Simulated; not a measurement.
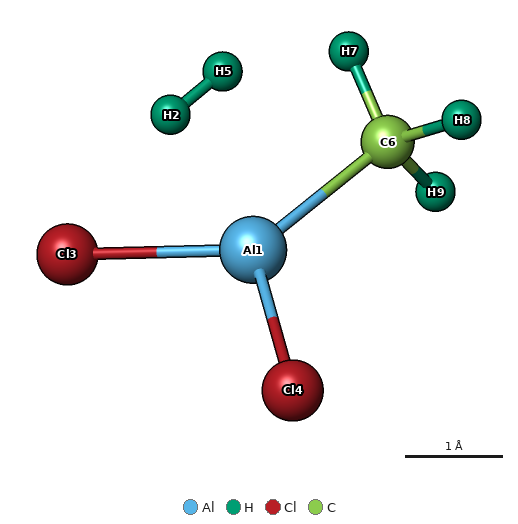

*The structure as given in the input (ball-and-stick view, seen at a tilt; atoms are numbered from 1 in the order of the input). Sticks mark near contacts.*

## Single-point calculation of CH5AlCl2

The run: single-point calculation of CH5AlCl2. Method and program: RKS PBE0-D4/def2-TZVPP.

The geometry is the product side of a reaction. The reaction was set up to form Al1–C6 and H2–H5 and to break Al1–H2 and H5–C6 (atoms counted from 1 in the order of the input); sticks are drawn by distance alone. The geometry comes from this level: PBE0-D4/def2-TZVP.

Log:
```
Functional definition: PBE0
  name "PBE0"
  cite "Adamo & Barone, J. Chem. Phys. 110, 6158 (1999) doi:10.1063/1.478522"
  cite "Perdew, Burke & Ernzerhof, Phys. Rev. Lett. 77, 3865 (1996) doi:10.1103/PhysRevLett.77.3865"
  parent pbe
  parameter a = 0.25
  parameter kappa = 0.804
  parameter beta = 0.06672455060314922
  exchange = (1 - a)*pbe_x(kappa = kappa, mu = beta*pi^2/3) + a*exact_x
  correlation = pbe_c(beta = beta)
1425 factors; their error is unknown
mean field evaluation 1: about -32746.8518 eV, gradient 5.2e1 eV
mean field evaluation 2: about -32744.4789 eV, gradient 5.6e1 eV
mean field evaluation 4: about -32752.9833 eV, gradient 2.4e0 eV
mean field evaluation 8: about -32752.9952 eV, gradient 1.6e-2 eV
mean field evaluation 16: about -32753.0654 eV, gradient 6.9e-5 eV
mean field -32753.06537450 eV, -1203.6529516878 hartree, gradient 6.9e-5 eV, S^2 0.000000; 0 other end points of the search recorded, 0 dependent functions left out
reference -32753.06540657 eV, -1203.6529528663 hartree; 29, 29 occupied and 198, 198 virtual orbitals, 1425 factors
Total energy: -32753.23909249 eV, -1203.6593357062 hartree
```

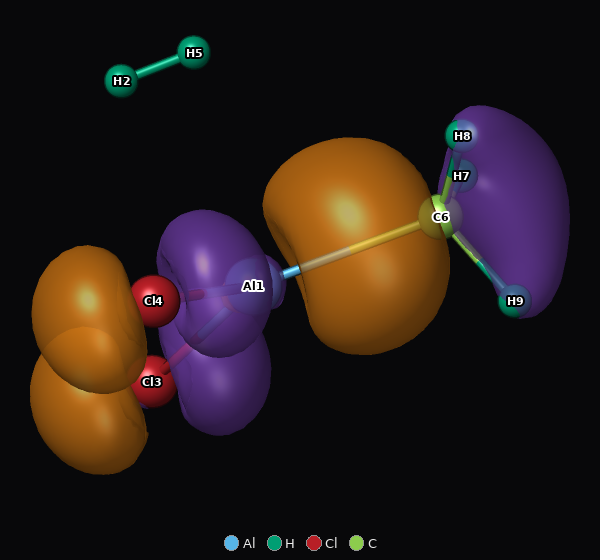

*One frontier orbital at ±0.15 Å⁻³ᐟ² (orange and purple are the two phases), seen at a tilt.*

The HOMO, at −8.74 eV. It lies mainly on C6 (35 %), Cl3 (20 %), Cl4 (20 %) and Al1 (15 %).

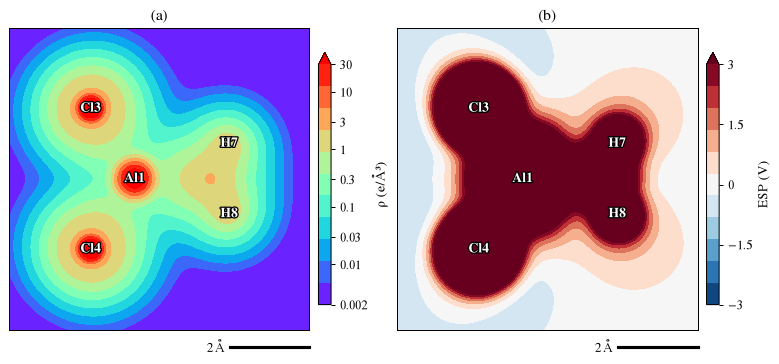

*(a) total electron density; (b) molecular electrostatic potential on the plane of atoms Cl3, Al1 and Cl4.*

The section cuts through Al, Cl and H sites.

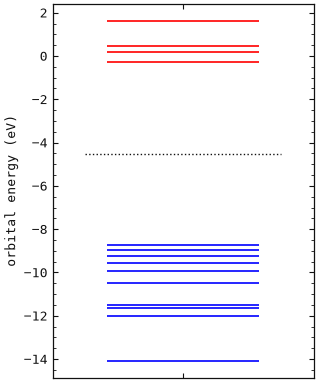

*Orbital energies near the frontier; the dotted line parts filled from empty levels, and levels within 0.02 eV of each other stand side by side.*

Highest filled −8.74 eV, lowest empty −0.28 eV, 8.46 eV apart.

This output came from the following input.

The input:
```yaml
crystal:
  periodic: [false, false, false]
  atoms:
    - {symbol: Al, position_ang: [-0.682871, -0.214712, -0.493679]}
    - {symbol: H, position_ang: [0.529994, 1.642780, -1.380089]}
    - {symbol: Cl, position_ang: [-0.340524, -1.229493, -2.296147]}
    - {symbol: Cl, position_ang: [-2.389978, 1.000952, -0.431447]}
    - {symbol: H, position_ang: [0.938685, 1.500466, -0.763544]}
    - {symbol: C, position_ang: [0.337843, -0.606671, 1.096710]}
    - {symbol: H, position_ang: [1.369655, -0.873682, 0.855937]}
    - {symbol: H, position_ang: [0.342573, 0.238398, 1.789319]}
    - {symbol: H, position_ang: [-0.105375, -1.457935, 1.623040]}
basis:
  gaussian: {orbitals: def2-TZVPP}
hamiltonian: {xc: pbe0, dispersion: d4}
output: {orbitals: {seedname: orbitals}}
```

Run as:
```bash
dft run in.yaml --threads 4 --pin off --events-out ev --progress --plain --max-ram 9574MiB
```

Summary:

| quantity | value |
| --- | --- |
| outcome | converged |
| total energy | −32753.2391 eV |
| mean-field energy | −32753.0654 eV |
| dispersion energy | −0.1737 eV |
| SCF solution under orbital rotations | stable |
| HOMO | −8.74 eV |
| LUMO | −0.28 eV |
| hardware | 4 threads of Arm Neoverse V1, 23 GiB of memory available, shared host |
| wall time | 2.7 s (CPU time 9.9 s) |
| peak memory | 0.57 GiB |
